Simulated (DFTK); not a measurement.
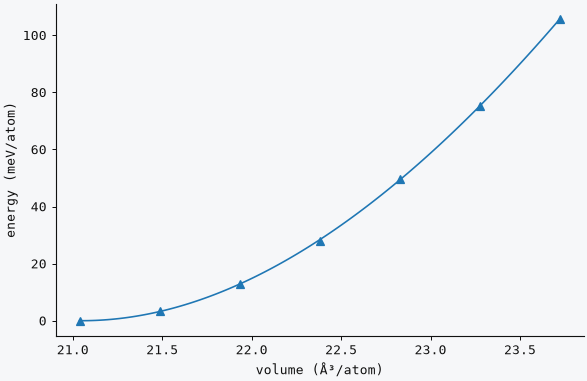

Plotted: energy against volume for Hf, space group P6_3/mmc (No. 194).

Structure:
```xyz
2
Lattice="3.1967 0.0000 0.0000 -1.5983 2.7684 0.0000 0.0000 0.0000 5.0578" Properties=species:S:1:pos:R:3 pbc="T T T"
Hf    1.5984    0.9228    3.7934
Hf    0.0000    1.8456    1.2645
```

Computed with DFTK 0.8.2: plane-wave DFT, no spin polarisation; energies at scaled volumes of the given cell, shape and fractions fixed, counted from the fit's minimum, third-order Birch-Murnaghan fit. Level: LDA.

k mesh 6×6×3; occupations Fermi–Dirac; smearing width 0.05 eV; potentials cp2k.nc.sr.lda.v0_1.largecore.gth; wave cutoff 925.2 eV.

> Give the fitted equation-of-state parameters.

A third-order Birch–Murnaghan fit gives V0 = 21.05 Å³/atom, B0 = 117 GPa and B′ = 3.0.

Keep in mind: coarse k mesh; the fit and the printed pressures don't fully agree, or the minimum lies near the end of the range; shape and atomic fractions are frozen while scaling, which makes layered, chain and framework solids too stiff.

The LDA equation of state behind this (2 atoms in its input) took 5 min on one thread of Intel Xeon Platinum 8488C (Sapphire Rapids). The command was `julia --threads=1 run.jl`. The host was shared with other jobs, which can slow a run.
